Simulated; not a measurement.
# CH₄STe: one molecule under many settings, part 2 of 2

Gaussian basis; the settings change from run to run.

### 7 PBE-QIDH/def2-SVPD

The input, in.yaml:

```yaml
crystal:
  periodic: [false, false, false]
  atoms:
    - {symbol: S, position_ang: [-1.658822, -0.670571, 0.521170]}
    - {symbol: C, position_ang: [-0.136415, 0.266864, 0.373193]}
    - {symbol: Te, position_ang: [1.412692, -0.911013, -0.556324]}
    - {symbol: H, position_ang: [-1.878173, -0.829211, -0.794640]}
    - {symbol: H, position_ang: [-0.279581, 1.183005, -0.194218]}
    - {symbol: H, position_ang: [0.169772, 0.509849, 1.388658]}
    - {symbol: H, position_ang: [2.431728, 0.383176, -0.783438]}
basis:
  gaussian: {orbitals: def2-SVPD}
hamiltonian: {xc: {name: PBE-QIDH}}
output: {forces: true}
```

Run with:

```
$ dft run in.yaml --threads 2 --pin off --events-out ev --progress --plain --max-ram 4352MiB
```

Log:

```text
Functional definition: PBE-QIDH
  name "PBE-QIDH"
  cite "Brémond, Sancho-García, Pérez-Jiménez & Adamo, J. Chem. Phys. 141, 031101 (2014) doi:10.1063/1.4890314"
  cite "Perdew, Burke & Ernzerhof, Phys. Rev. Lett. 77, 3865 (1996) doi:10.1103/PhysRevLett.77.3865"
  parameter a = 3^(-1/3)
  parameter c = 1/3
  exchange = (1 - a)*pbe_x + a*exact_x
  correlation = (1 - c)*pbe_c + c*(mp2_os + mp2_ss)
1210 factors; integrals over basis functions are off by at most 1.1e-3 eV
mean field evaluation 1: about -19205.2928 eV, gradient 1.6e1 eV
mean field evaluation 2: about -19205.3773 eV, gradient 1.6e1 eV
mean field evaluation 4: about -19206.1666 eV, gradient 2.7e0 eV
mean field evaluation 8: about -19206.1899 eV, gradient 1.2e-1 eV
mean field evaluation 16: about -19206.1900 eV, gradient 1.2e-4 eV
mean field -19206.18999760 eV, -705.8144639885 hartree, gradient 2.7e-6 eV, S^2 0.000000; 0 other end points of the search recorded, 0 dependent functions left out
10 core orbitals not correlated: weight in the atoms' cores, before any rotation towards them, 1.000 or more for the frozen orbitals, at most 0.000 for the correlated occupied ones
reference -19206.19001916 eV, -705.8144647808 hartree; 15, 15 occupied and 89, 89 virtual orbitals, 1210 factors
second order -13.31539660 eV of doubles, -0.00000000 eV of singles
the calculation of the forces begins
Total energy: -19210.62848469 eV, -705.9775753806 hartree
Atom 0 at    -1.658822    -0.670571     0.521170 Å, force    -0.116273    -0.057375    -0.016582 eV/Å
Atom 1 at    -0.136415     0.266864     0.373193 Å, force     0.071143    -0.094749    -0.021237 eV/Å
Atom 2 at     1.412692    -0.911013    -0.556324 Å, force     0.144775     0.023611    -0.056369 eV/Å
Atom 3 at    -1.878173    -0.829211    -0.794640 Å, force    -0.016317    -0.005293     0.006465 eV/Å
Atom 4 at    -0.279581     1.183005    -0.194218 Å, force    -0.042884     0.156297    -0.075445 eV/Å
Atom 5 at     0.169772     0.509849     1.388658 Å, force     0.040477     0.059908     0.145976 eV/Å
Atom 6 at     2.431728     0.383176    -0.783438 Å, force    -0.080920    -0.082401     0.017192 eV/Å
Dipole moment:     0.050397     0.242774    -0.083809 e Å
```

Wall time 7.5 s (2 threads of Arm Neoverse V2, shared host).

Largest force 0.179 eV/Å, dipole 1.26 D.

### 8 HSE06/STO-3G

Set apart from the defaults: D3(BJ) dispersion.

in.yaml: that of step 7 with these lines changed.

```diff
@@ -11,4 +11,3 @@
 basis:
-  gaussian: {orbitals: def2-SVPD}
-hamiltonian: {xc: {name: PBE-QIDH}}
-output: {forces: true}
+  gaussian: {orbitals: STO-3G}
+hamiltonian: {xc: {name: HSE06}, dispersion: d3bj}
```

Launched as before.

Log:

```text
Functional definition: HSE06
  name "HSE06"
  cite "Heyd, Scuseria & Ernzerhof, J. Chem. Phys. 118, 8207 (2003) doi:10.1063/1.1564060"
  cite "Krukau, Vydrov, Izmaylov & Scuseria, J. Chem. Phys. 125, 224106 (2006) doi:10.1063/1.2404663"
  cite "Heyd & Scuseria, J. Chem. Phys. 120, 7274 (2004) doi:10.1063/1.1668634"
  cite "Ernzerhof & Perdew, J. Chem. Phys. 109, 3313 (1998) doi:10.1063/1.476928"
  cite "Perdew, Burke & Ernzerhof, Phys. Rev. Lett. 77, 3865 (1996) doi:10.1103/PhysRevLett.77.3865"
  parent pbe
  parameter a = 0.25
  parameter omega = 0.11/bohr
  # The whole range is PBE's own exchange, as in plane waves. The composition of these papers is wPBEh.
  exchange = pbe_x - a*pbe_x_sr(omega) + a*exact_x_sr(omega)
  correlation = pbe_c
512 factors; integrals over basis functions are off by at most 3.4e-5 eV
61 factors; integrals over basis functions are off by at most 2.1e-7 eV
mean field evaluation 1: about -190005.8810 eV, gradient 9.1e0 eV
mean field evaluation 2: about -190005.7698 eV, gradient 1.2e1 eV
mean field evaluation 4: about -190006.2262 eV, gradient 2.4e-1 eV
mean field evaluation 8: about -190006.2135 eV, gradient 8.5e-4 eV
mean field -190006.21351084 eV, -6982.5995556863 hartree, gradient 3.8e-5 eV, S^2 0.000000; 0 other end points of the search recorded, 0 dependent functions left out
reference -190006.21353074 eV, -6982.5995564174 hartree; 39, 39 occupied and 6, 6 virtual orbitals, 512 factors
Total energy: -190006.34215339 eV, -6982.6042832128 hartree
```

It took 0.75 s on 2 threads of Arm Neoverse V2, shared host.

### 9 PBE0-DH/x2c-TZVPPall

in.yaml: that of step 8 with these lines changed.

```diff
@@ -11,3 +11,4 @@
 basis:
-  gaussian: {orbitals: STO-3G}
-hamiltonian: {xc: {name: HSE06}, dispersion: d3bj}
+  gaussian: {orbitals: x2c-TZVPPall}
+hamiltonian: {xc: {name: PBE0-DH}}
+output: {forces: true}
```

Launched as before.

Log:

```text
Functional definition: PBE0-DH
  name "PBE0-DH"
  cite "Brémond & Adamo, J. Chem. Phys. 135, 024106 (2011) doi:10.1063/1.3604569"
  cite "Perdew, Burke & Ernzerhof, Phys. Rev. Lett. 77, 3865 (1996) doi:10.1103/PhysRevLett.77.3865"
  parameter a = 1/2
  parameter c = 1/8
  exchange = (1 - a)*pbe_x + a*exact_x
  correlation = (1 - c)*pbe_c + c*(mp2_os + mp2_ss)
1344 factors; integrals over basis functions are off by at most 1.2e-3 eV
mean field evaluation 1: about -196814.3232 eV, gradient 2.7e1 eV
mean field evaluation 2: about -196814.3740 eV, gradient 2.7e1 eV
mean field evaluation 4: about -196816.0765 eV, gradient 4.2e0 eV
mean field evaluation 8: about -196816.1056 eV, gradient 7.1e-2 eV
mean field evaluation 16: about -196816.1056 eV, gradient 3.0e-5 eV
mean field -196816.10559612 eV, -7232.8584739096 hartree, gradient 8.7e-6 eV, S^2 0.000000; 0 other end points of the search recorded, 0 dependent functions left out
24 core orbitals not correlated: weight in the atoms' cores, before any rotation towards them, 1.000 or more for the frozen orbitals, at most 0.000 for the correlated occupied ones
reference -196816.10561299 eV, -7232.8584745295 hartree; 15, 15 occupied and 150, 150 virtual orbitals, 1344 factors
second order -27.46313628 eV of doubles, -0.00000000 eV of singles
the calculation of the forces begins
Total energy: -196819.53850502 eV, -7232.9846309849 hartree
Relativity: scalar
Atom 0 at    -1.658822    -0.670571     0.521170 Å, force     0.051356     0.032250    -0.191799 eV/Å
Atom 1 at    -0.136415     0.266864     0.373193 Å, force     0.066270     0.025125    -0.003046 eV/Å
Atom 2 at     1.412692    -0.911013    -0.556324 Å, force    -0.028227     0.216903     0.048380 eV/Å
Atom 3 at    -1.878173    -0.829211    -0.794640 Å, force     0.036055     0.021143     0.183475 eV/Å
Atom 4 at    -0.279581     1.183005    -0.194218 Å, force     0.016058    -0.136204     0.082589 eV/Å
Atom 5 at     0.169772     0.509849     1.388658 Å, force    -0.043014    -0.034349    -0.143444 eV/Å
Atom 6 at     2.431728     0.383176    -0.783438 Å, force    -0.098499    -0.124867     0.023845 eV/Å
Dipole moment:     0.036387     0.237776    -0.080447 e Å
```

Run time: 17 s. Hardware: 2 threads of Arm Neoverse V2, shared host; peak memory 0.63 GiB.

Largest force 0.224 eV/Å, dipole 1.22 D.

### 10 B2GP-PLYP/def2-SVP

Options: unrestricted orbitals, high accuracy.

in.yaml: that of step 9 with these lines changed.

```diff
@@ -11,4 +11,6 @@
 basis:
-  gaussian: {orbitals: x2c-TZVPPall}
-hamiltonian: {xc: {name: PBE0-DH}}
+  gaussian: {orbitals: def2-SVP}
+magnetization: {spin_polarized: true, initial_magnetization: 0}
+hamiltonian: {xc: {name: B2GP-PLYP}}
+accuracy: high
 output: {forces: true}
```

Same command.

Log:

```text
Functional definition: B2GP-PLYP
  name "B2GP-PLYP"
  cite "Karton, Tarnopolsky, Lamère, Schatz & Martin, J. Phys. Chem. A 112, 12868 (2008) doi:10.1021/jp801805p"
  cite "Becke, Phys. Rev. A 38, 3098 (1988) doi:10.1103/PhysRevA.38.3098"
  cite "Lee, Yang & Parr, Phys. Rev. B 37, 785 (1988) doi:10.1103/PhysRevB.37.785"
  parameter a = 0.65
  parameter c = 0.36
  exchange = (1 - a)*b88_x + a*exact_x
  correlation = (1 - c)*lyp_c + c*(mp2_os + mp2_ss)
1861 factors; integrals over basis functions are off by at most 3.8e-9 eV
mean field evaluation 1: about -19203.8259 eV, gradient 1.2e1 eV
mean field evaluation 2: about -19203.9088 eV, gradient 1.2e1 eV
mean field evaluation 4: about -19204.7037 eV, gradient 1.9e0 eV
mean field evaluation 8: about -19204.7239 eV, gradient 7.0e-2 eV
mean field evaluation 16: about -19204.7240 eV, gradient 2.7e-5 eV
mean field -19204.72398132 eV, -705.7605888839 hartree, gradient 9.6e-8 eV, S^2 0.000000; 0 other end points of the search recorded, 0 dependent functions left out
10 core orbitals not correlated: weight in the atoms' cores, before any rotation towards them, 1.000 or more for the frozen orbitals, at most 0.000 for the correlated occupied ones
reference -19204.72399850 eV, -705.7605895153 hartree; 15, 15 occupied and 53, 53 virtual orbitals, 1861 factors
second order -12.73108651 eV of doubles, -0.00000000 eV of singles
the calculation of the forces begins
Total energy: -19209.30718964 eV, -705.9290186832 hartree
Atom 0 at    -1.658822    -0.670571     0.521170 Å, force    -0.351724    -0.175224     0.098157 eV/Å
Atom 1 at    -0.136415     0.266864     0.373193 Å, force     0.002541     0.012568    -0.016130 eV/Å
Atom 2 at     1.412692    -0.911013    -0.556324 Å, force     0.323719    -0.168559    -0.161991 eV/Å
Atom 3 at    -1.878173    -0.829211    -0.794640 Å, force    -0.000813     0.012325    -0.025736 eV/Å
Atom 4 at    -0.279581     1.183005    -0.194218 Å, force    -0.017586     0.240173    -0.096266 eV/Å
Atom 5 at     0.169772     0.509849     1.388658 Å, force     0.049717     0.091672     0.204104 eV/Å
Atom 6 at     2.431728     0.383176    -0.783438 Å, force    -0.005855    -0.012954    -0.002137 eV/Å
Dipole moment:     0.020882     0.236713    -0.101091 e Å
```

Wall time 20 s (2 threads of Arm Neoverse V2, shared host); peak memory 0.43 GiB.

Largest force 0.405 eV/Å, dipole 1.24 D, ⟨S²⟩ 0.000.

### 11 All runs side by side

| level | charge | multiplicity | geometry | functions | energy (eV) | time |
| --- | --- | --- | --- | --- | --- | --- |
| rPW86-PBE/def2-SVP | 0 | 1 | relaxed, point charge | 78 | -19244.939 | 1.8 s |
| SVWN5/def2-mTZVP | 1 | 2 | shaken | 89 | -19164.214 | 2.1 s |
| BLYP/def2-TZVPP | 0 | 1 | shaken | 179 | -19227.657 | 1.7 s |
| B2PLYP/def2-mTZVPP | 0 | 1 | relaxed | 102 | -19218.592 | 6.5 s |
| PBE/def2-TZVPP | 0 | 1 | relaxed | 179 | -19225.152 | 1.7 s |
| PBE-QIDH/def2-SVPD | 0 | 1 | relaxed | 114 | -19210.628 | 7.5 s |
| HSE06/STO-3G | 0 | 1 | relaxed | 45 | -190006.342 | 0.75 s |
| PBE0-DH/x2c-TZVPPall | 0 | 1 | relaxed | 189 | -196819.539 | 17 s |
| B2GP-PLYP/def2-SVP | 0 | 1 | relaxed | 78 | -19209.307 | 20 s |

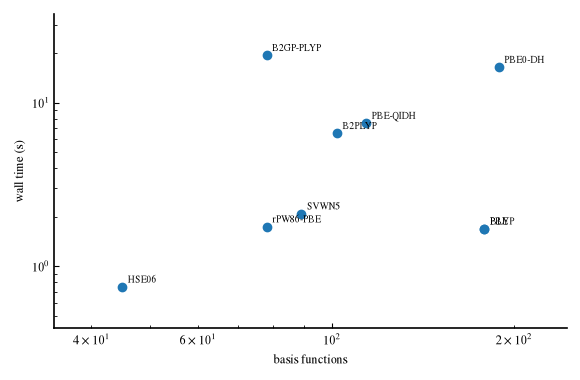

Wall time against the number of basis functions (shared host).

### 12 What came out

What follows sums up all 2 parts.

| quantity | value |
| --- | --- |
| runs | 9 |
| quickest | HSE06/STO-3G, 0.75 s |
| slowest | B2GP-PLYP/def2-SVP, 20 s |
| spread of total energies, same state and geometry | 177610.2 eV |
| dipole, same state and geometry | 1.14 to 1.26 D |

Run time spans a factor of 26, from HSE06/STO-3G to B2GP-PLYP/def2-SVP. The jobs differ in tasks and options as well as level. The totals spread over 177610 eV; they can't be compared across methods or bases. Some of these runs are scalar-relativistic and others not, which shifts the totals of all-electron atoms past neon by eV; core potentials, where a basis has them, take the core out of the total altogether. At the PBE0-D4/def2-TZVP geometry and in the same state, runs without warnings or point charges leave forces up to 0.60 eV/Å (B2PLYP/def2-mTZVPP), against 5.5 eV/Å where the atoms were moved. At that geometry and state the dipole changes by 11 % between the lowest and highest value.
